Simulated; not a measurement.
## Field-gradient calculation, with input and output: Li₂CO₃

Li₂CO₃ (12 atoms in the cell), computed with DFT, PBE, plane waves, PAW, no spin polarisation.

The structure derives from an entry of the Crystallography Open Database. Figures and captions count atoms from 1; the log counts them from 0 in places.

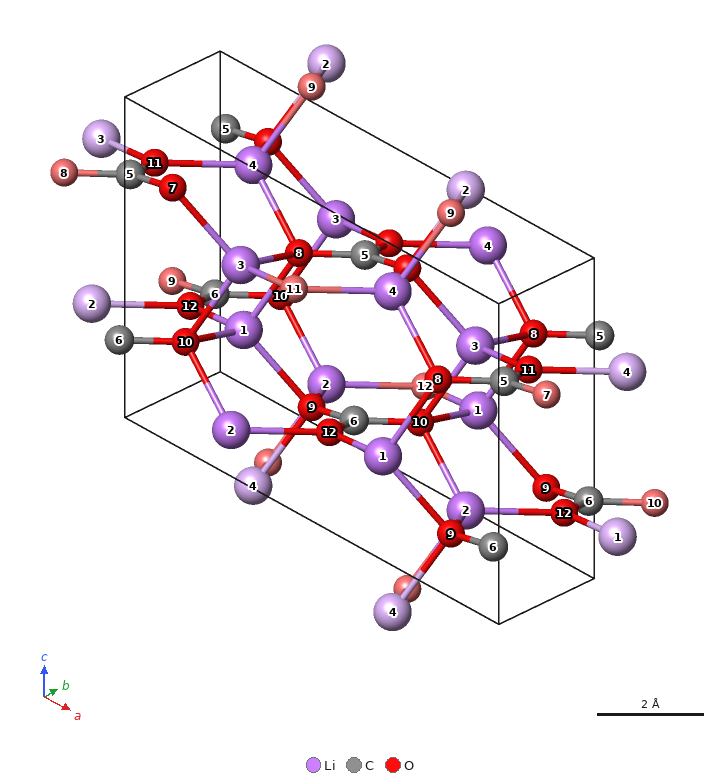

Fig. 1: The structure (ball-and-stick view of the cell 2 times as large as that of the calculation, set on its symmetry axes, seen slightly off an axis; neighbours outside the cell are drawn fainter; atoms are numbered from 1 in the order of the input). Near neighbours in the crystal (not all of them lie inside the picture): Li has 4 O at 1.96 to 2.00 Å; C has 3 O at 1.27 to 1.28 Å; O has 1 C at 1.27 Å and 3 Li at 1.96 to 2.00 Å; O has 1 C at 1.28 Å and 2 Li at 1.96 Å.

Results in brief

```csv
quantity,value
outcome,converged
space group (tolerance 0.01 Å),C2/c (15)
electrons treated,56
free energy,−4733.2283 eV
Fermi energy,5.054 eV
gap on the k-point mesh,5.30 eV
pressure,5.53 GPa
field gradient V_zz (10²¹ V/m²),"Li −0.0618, Li −0.0618, Li −0.0618, Li −0.0618, C 2.74, C 2.74, O 11.71, O 11.71 (the first 8 of 12 sites)"
largest force (length of the vector),1.872 eV/Å
hardware,"1 thread of Arm Neoverse V2, 24 GiB of memory available, shared host"
wall time,10 s
peak memory,0.44 GiB
```

Notes

Settings chosen away from the usual ones: scf.mixing.algorithm = "msr1", scf.mixing.beta = 0.2.

The input
```yaml
crystal:
  lattice:
    - [4.195, -2.5, 0.0]
    - [4.195, 2.5, 0.0]
    - [-2.57525, 0.0, 5.65086]
  atoms:
    - { symbol: Li, position: [0.753, 0.653, 0.34] }
    - { symbol: Li, position: [0.347, 0.247, 0.16] }
    - { symbol: Li, position: [0.247, 0.347, 0.66] }
    - { symbol: Li, position: [0.653, 0.753, 0.84] }
    - { symbol: C, position: [0.943, 0.057, 0.75] }
    - { symbol: C, position: [0.057, 0.943, 0.25] }
    - { symbol: O, position: [0.212, 0.078, 0.82] }
    - { symbol: O, position: [0.922, 0.788, 0.68] }
    - { symbol: O, position: [0.788, 0.922, 0.18] }
    - { symbol: O, position: [0.078, 0.212, 0.32] }
    - { symbol: O, position: [0.687, 0.313, 0.75] }
    - { symbol: O, position: [0.313, 0.687, 0.25] }
kpoints:
  mp_grid: { grid: [5, 5, 4] }
scf:
  occupations: { method: fermi_dirac, width: 0.02 }
  mixing: { algorithm: msr1, beta: 0.2 }
hamiltonian:
  xc: pbe
  pseudopotentials: { kind: paw }
output:
  forces: true
  stress: true
  populations: true
  efg:
    quadrupole_moments_barn: { Li: -0.0401, O: -0.02558 }
    contact_densities: true
```

Launch command:
```bash
dft run input.yaml --threads 1 --pin off --max-ram 2560MiB --backend cpu --events-out ev --progress --plain --runs-dir out
```

Log
```
Engine: dft, aarch64-unknown-linux-gnu
Pseudopotentials: kind: paw
Pseudopotential: Li, paw, valence charge 3, recommended cutoff 420 eV (normal), Li.paw
Pseudopotential: C, paw, valence charge 4, recommended cutoff 420 eV (normal), C.paw
Pseudopotential: O, paw, valence charge 6, recommended cutoff 420 eV (normal), O.paw
Functional definition: PBE
  parameter kappa = 0.804
  parameter beta = 0.06672455060314922
  exchange = pbe_x(kappa = kappa, mu = beta*pi^2/3)
  correlation = pbe_c(beta = beta)
Crystal: 12 atoms, lattice volume = 118.527 Å³
Basis set: ecut = 420 eV, 2329 PW (Γ), exchange–correlation on 72×72×90 points (8 copies of the dense FFT grid, shifted against one another)
Bands: 40, of which v1, the nominal top of the filled ones, is band 28 counted from 1 (27 counted from 0)
Symmetry: 4 space group operations
Space group: C2/c (ITA 15), of the structure as read, at distance tolerance 4.9e-5 Å
k-points: 33 of 100
Non-local potential: Li, projectors of the file, l = 0: 3, l = 1: 2, l = 2: 1
Non-local potential: C, projectors of the file, l = 0: 2, l = 1: 2, l = 2: 1
Non-local potential: O, projectors of the file, l = 0: 2, l = 1: 2, l = 2: 1
PAW form: soft (Blöchl's): semilocal exchange-correlation on the pseudo side does not see the compensation charge
PAW one-centre angular grid: Li, 110 points (default); XC on 64 Gauss nodes
PAW one-centre angular grid: C, 110 points (default); XC on 64 Gauss nodes
PAW one-centre angular grid: O, 110 points (default); XC on 64 Gauss nodes
Initial density: superposition of atomic densities (neutral atoms: chi_scale 0, normalization atom), corrected by the library's trained network
Initial wavefunctions: pseudopotential atomic-orbital guess
Functional: x = pbe(κ = 0.804, μ = 0.2195149727645171), c = pbe(β = 0.06672455060314922)
SCF iter   1: F=—  HF=-4733.225945 eV  |F-HF|=—  |Δ(HF+E_count)|=         —  Δρ=1.39e-3  dr2=7.05e-4  ethr=1.77e-3  ⟨swp⟩=6.5  Hψ=6000  notcnv=0  defer=14
preconditioner: auto → Resta (q_TF=auto, 2.408 Å⁻¹)  ε∞=2.9  [insulator: Δε(μ)=5.303 eV  Ē_g=17.301 eV  σ=0.020 eV  W_gap=1.00  n_scr=28 (ndim 8)  ℏωp=23.6 eV  f_vac=0.081  D(μ)=0.00/eV (n_scr^D=0)  ε∞_Penn≈2.9]
SCF iter   2: F=—  HF=-4733.225969 eV  |F-HF|=—  |Δ(HF+E_count)|=   2.37e-5  Δρ=1.12e-3  dr2=4.18e-4  ethr=1.26e-6  ⟨swp⟩=3.0  Hψ=2477  notcnv=0  defer=144
SCF iter   3: F=—  HF=-4733.228204 eV  |F-HF|=—  |Δ(HF+E_count)|=   2.24e-3  Δρ=3.62e-4  dr2=9.71e-5  ethr=7.47e-7  ⟨swp⟩=2.0  Hψ=2122  notcnv=0  defer=144
SCF iter   4: F=—  HF=-4733.228315 eV  |F-HF|=—  |Δ(HF+E_count)|=   1.10e-4  Δρ=1.81e-4  dr2=1.84e-5  ethr=1.73e-7  ⟨swp⟩=2.0  Hψ=1639  notcnv=0  defer=144
SCF iter   5: F=—  HF=-4733.228318 eV  |F-HF|=—  |Δ(HF+E_count)|=   3.91e-6  Δρ=1.09e-4  dr2=6.84e-6  ethr=3.29e-8  ⟨swp⟩=1.0  Hψ=1138  notcnv=0  defer=144
SCF iter   6: F=—  HF=-4733.228321 eV  |F-HF|=—  |Δ(HF+E_count)|=   2.95e-6  Δρ=2.34e-5  dr2=5.19e-7  ethr=1.22e-8  ⟨swp⟩=2.1  Hψ=1664  notcnv=0  defer=144
SCF iter   7: F=-4733.228322 eV  HF=-4733.228322 eV  |F-HF|=4.92e-9  |Δ(HF+E_count)|=   7.07e-8  Δρ=8.02e-6  dr2=4.27e-8  ethr=1.79e-10  ⟨swp⟩=10.1  Hψ=6796  notcnv=0
SCF 1 converged in 7 iterations: F = -4733.228322 eV  dr2 = 4.27e-8
  greatest PAW one-centre occupation: 1.000 electrons in one spin orbital (limit 2), on the Li atom at site 3 (counted from 0), in its partial waves of l = 0
```

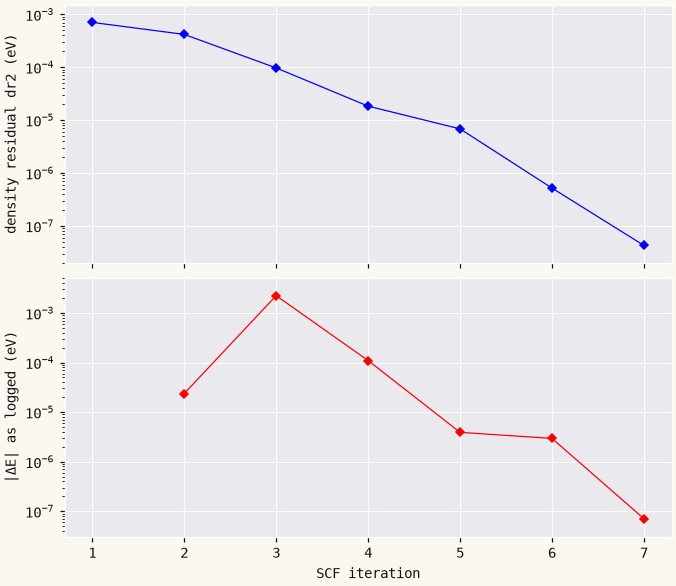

Fig. 2: Convergence of the self-consistent field: density residual dr2 and size of the energy change against the SCF iteration. The residual falls at every step.

```
SCF converged after 7 iterations
Free energy (F): -4733.228322 eV
Harris-Foulkes:  -4733.228322 eV  (|F-HF|=4.92e-9)
Internal energy: -4733.228322 eV  (E = F + TS)
E sigma→0 (E₀):  -4733.228322 eV
Fermi energy:    5.054078 eV
--- Per-component energies (eV) ---
  E_band       = -575.500372
  E_kinetic    = 1334.485345
  E_local      = -3546.804073  (includes V_loc(G=0)·N_el)
  E_nonlocal   = 212.353280
  E_hartree    = 1224.308946
  E_xc         = -583.025662
  E_vxc        = -740.667944  (∫ρ·V_xc dr)
  E_paw        = -1235.360782  (= ΣΔE_a)
  E_vpaw       = -283.505650  (= ΣTr[D̂ρ^β])
  E_aug_tail   = 0.015090  (compensation charges beyond the density's cutoff)
  E_ewald      = -2139.200464
  E_smearing   = -0.000000  (= −TS)
  E_closure    = 0.000000  (closes the sum)
  Σ components = -4733.228322   (vs F -4733.228322, Δ=0.00e0)
--- Forces (eV/Å), atoms counted from 1 ---
  atom   1  Li    -0.21323098     0.11429076    -0.15977857
  atom   2  Li     0.21323098     0.11429076     0.15977857
  atom   3  Li     0.21323098    -0.11429076     0.15977857
  atom   4  Li    -0.21323098    -0.11429076    -0.15977857
  atom   5  C      0.00000000     1.57283716     0.00000000
  atom   6  C      0.00000000    -1.57283716    -0.00000000
  atom   7  O      1.46004049    -1.10197945     0.39971110
  atom   8  O     -1.46004049    -1.10197945    -0.39971110
  atom   9  O     -1.46004049     1.10197945    -0.39971110
  atom  10  O      1.46004049     1.10197945     0.39971110
  atom  11  O      0.00000000     0.90929342    -0.00000000
  atom  12  O      0.00000000    -0.90929342     0.00000000
  max |Σ_I F_I| component: 4.44e-16 eV/Å
--- Stress (GPa, compression-positive) ---
        7.294514      -0.000000       3.088404
       -0.000000       6.131633      -0.000000
        3.088395      -0.000000       3.169353
  P = ⅓ Tr σ = 5.5318 GPa (55.318 kbar)
--- PAW observables at the nuclei: V_zz in 10²¹ V/m², potentials from the cell's mean, atoms counted from 1 ---
  atom   1  Li V_zz =    -0.061776   η = 0.7213   by run symmetry: allowed   C_q = +0.0599 MHz
            electrostatic potential = -166.459784 V   contact ρ = 94.554683 e/Å³
  atom   2  Li V_zz =    -0.061776   η = 0.7213   by run symmetry: allowed   C_q = +0.0599 MHz
            electrostatic potential = -166.459784 V   contact ρ = 94.554683 e/Å³
  atom   3  Li V_zz =    -0.061776   η = 0.7213   by run symmetry: allowed   C_q = +0.0599 MHz
            electrostatic potential = -166.459784 V   contact ρ = 94.554683 e/Å³
  atom   4  Li V_zz =    -0.061776   η = 0.7213   by run symmetry: allowed   C_q = +0.0599 MHz
            electrostatic potential = -166.459784 V   contact ρ = 94.554683 e/Å³
  atom   5  C  V_zz =    +2.737010   η = 0.0778   by run symmetry: allowed
            electrostatic potential = -406.640234 V   contact ρ = 867.283018 e/Å³
  atom   6  C  V_zz =    +2.737010   η = 0.0778   by run symmetry: allowed
            electrostatic potential = -406.640234 V   contact ρ = 867.283018 e/Å³
  atom   7  O  V_zz =   +11.708530   η = 0.9680   by run symmetry: allowed   C_q = -7.2420 MHz
            electrostatic potential = -617.680016 V   contact ρ = 2155.128179 e/Å³
  atom   8  O  V_zz =   +11.708530   η = 0.9680   by run symmetry: allowed   C_q = -7.2420 MHz
            electrostatic potential = -617.680016 V   contact ρ = 2155.128179 e/Å³
  atom   9  O  V_zz =   +11.708530   η = 0.9680   by run symmetry: allowed   C_q = -7.2420 MHz
            electrostatic potential = -617.680016 V   contact ρ = 2155.128179 e/Å³
  atom  10  O  V_zz =   +11.708530   η = 0.9680   by run symmetry: allowed   C_q = -7.2420 MHz
            electrostatic potential = -617.680016 V   contact ρ = 2155.128179 e/Å³
  atom  11  O  V_zz =   -11.752904   η = 0.9864   by run symmetry: allowed   C_q = +7.2694 MHz
            electrostatic potential = -618.008611 V   contact ρ = 2155.748533 e/Å³
  atom  12  O  V_zz =   -11.752904   η = 0.9864   by run symmetry: allowed   C_q = +7.2694 MHz
            electrostatic potential = -618.008611 V   contact ρ = 2155.748533 e/Å³
--- Band table (eV; the first three rows and the last of 33) ---
  k-point 0: bands = ["-40.4867", "-40.4656", "-40.4640", "-40.4561", "-19.5314", "-19.3149", "-16.3654", "-16.3430", "-15.9033", "-15.8914", "-5.6004", "-5.0697", "-4.3842", "-3.9932", "-3.5902", "-3.5642", "-3.5436", "-2.4153", "0.0811", "0.3083", "0.4509", "0.8962", "0.9176", "0.9314", "1.1141", "1.1388", "1.9090", "2.2762", "7.6981", "8.0694", "9.0605", "12.1431", "12.2671", "12.7244", "12.9222", "12.9887", "13.0792", "13.2781", "14.2741", "15.5278"]
  k-point 1: bands = ["-40.4846", "-40.4716", "-40.4599", "-40.4563", "-19.5008", "-19.3478", "-16.3622", "-16.3464", "-15.9012", "-15.8929", "-5.5399", "-5.1812", "-4.1884", "-3.8481", "-3.6565", "-3.5765", "-3.5508", "-2.7015", "0.1615", "0.3962", "0.4630", "0.7734", "0.8912", "0.9062", "1.1084", "1.1342", "1.9494", "2.2080", "7.8681", "8.4184", "8.9643", "11.1127", "12.5292", "12.7696", "12.8351", "13.4282", "13.4470", "13.6256", "14.0640", "15.6630"]
  k-point 2: bands = ["-40.4789", "-40.4789", "-40.4573", "-40.4573", "-19.4255", "-19.4255", "-16.3544", "-16.3544", "-15.8967", "-15.8967", "-5.3795", "-5.3795", "-3.8848", "-3.8848", "-3.5769", "-3.5769", "-3.3202", "-3.3202", "0.3623", "0.3623", "0.5780", "0.5780", "0.8567", "0.8567", "1.1182", "1.1182", "2.0651", "2.0651", "8.2742", "8.2742", "9.7863", "9.7863", "12.5861", "12.5861", "13.2826", "13.2826", "13.9745", "13.9745", "14.6371", "14.6371"]
  k-point 32: bands = ["-40.4762", "-40.4762", "-40.4598", "-40.4598", "-19.4012", "-19.4012", "-16.3899", "-16.3899", "-15.9366", "-15.9366", "-5.2013", "-5.2013", "-3.6695", "-3.6695", "-3.5532", "-3.5532", "-3.2996", "-3.2996", "-0.0640", "-0.0640", "0.3796", "0.3796", "0.6741", "0.6741", "1.2699", "1.2699", "2.2517", "2.2517", "8.1708", "8.1708", "10.4832", "10.4832", "11.7314", "11.7314", "12.6379", "12.6379", "14.0793", "14.0793", "15.3626", "15.3626"]
--- Löwdin populations: 12 sites ---
  site symbol       q [e]
     0     Li      2.2341
     1     Li      2.2341
     2     Li      2.2341
     3     Li      2.2341
     4      C      3.3084
     5      C      3.3084
     6      O      6.6619
     7      O      6.6619
     8      O      6.6619
     9      O      6.6619
    10      O      6.6292
    11      O      6.6292
  spilling = 0.009655 (of n_electrons = 56.000000)
```

File populations.tsv
```
# site	symbol	l	j	q
# orbitals = lowdin
# n_electrons = 56.000000
# spilling = 0.009655
0	Li	0_1S	-	1.961548
0	Li	0_2S	-	0.272592
1	Li	0_1S	-	1.961548
1	Li	0_2S	-	0.272592
2	Li	0_1S	-	1.961548
2	Li	0_2S	-	0.272592
3	Li	0_1S	-	1.961548
3	Li	0_2S	-	0.272592
4	C	0_2S	-	0.792055
4	C	1_2P	-	2.516314
5	C	0_2S	-	0.792055
5	C	1_2P	-	2.516314
6	O	0_2S	-	1.637982
6	O	1_2P	-	5.023902
7	O	0_2S	-	1.637982
7	O	1_2P	-	5.023902
8	O	0_2S	-	1.637982
8	O	1_2P	-	5.023902
9	O	0_2S	-	1.637982
9	O	1_2P	-	5.023902
10	O	0_2S	-	1.651572
10	O	1_2P	-	4.977672
11	O	0_2S	-	1.651572
11	O	1_2P	-	4.977672
```

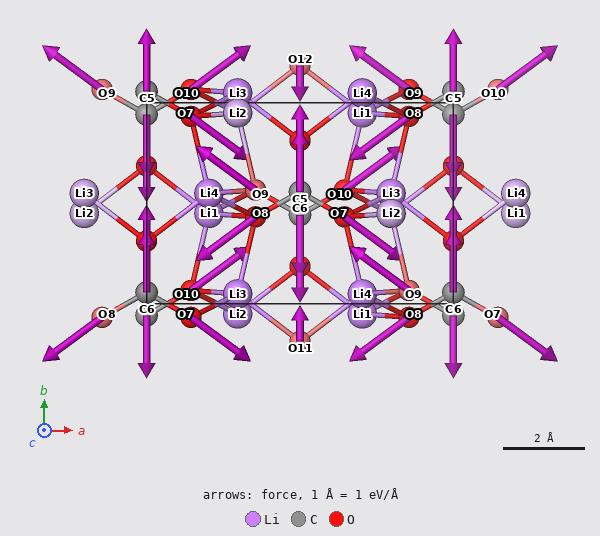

Fig. 3: Forces on the atoms as pink arrows (ball-and-stick view of the cell 2 times as large as that of the calculation, set on its symmetry axes, along the c axis; neighbours outside the cell are drawn fainter; atoms are numbered from 1 in the order of the input). The largest act on O7, O8, O9, O10 (1.87 eV/Å); C5, C6 (1.57 eV/Å); O11, O12 (0.91 eV/Å). The geometry is not a stationary point of this energy.

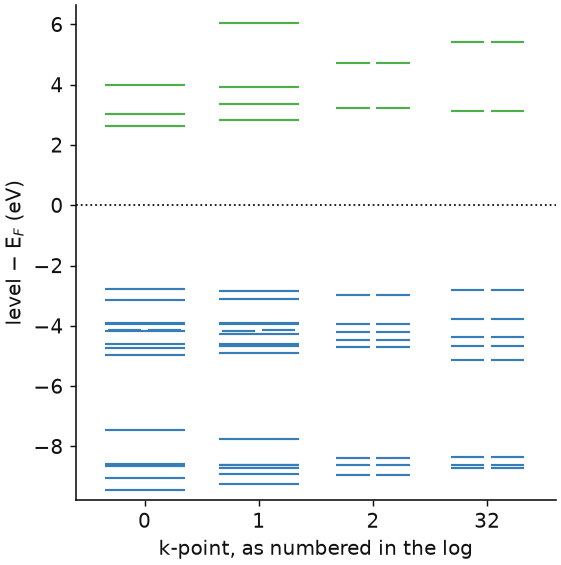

Fig. 4: Kohn–Sham levels near the Fermi level (dotted) at the few k-points that the log prints; levels within 0.02 eV of each other stand side by side. Among these points the highest filled and lowest empty levels are 5.42 eV apart; the gap on the full mesh, 5.30 eV, has an edge at a point that isn't printed.
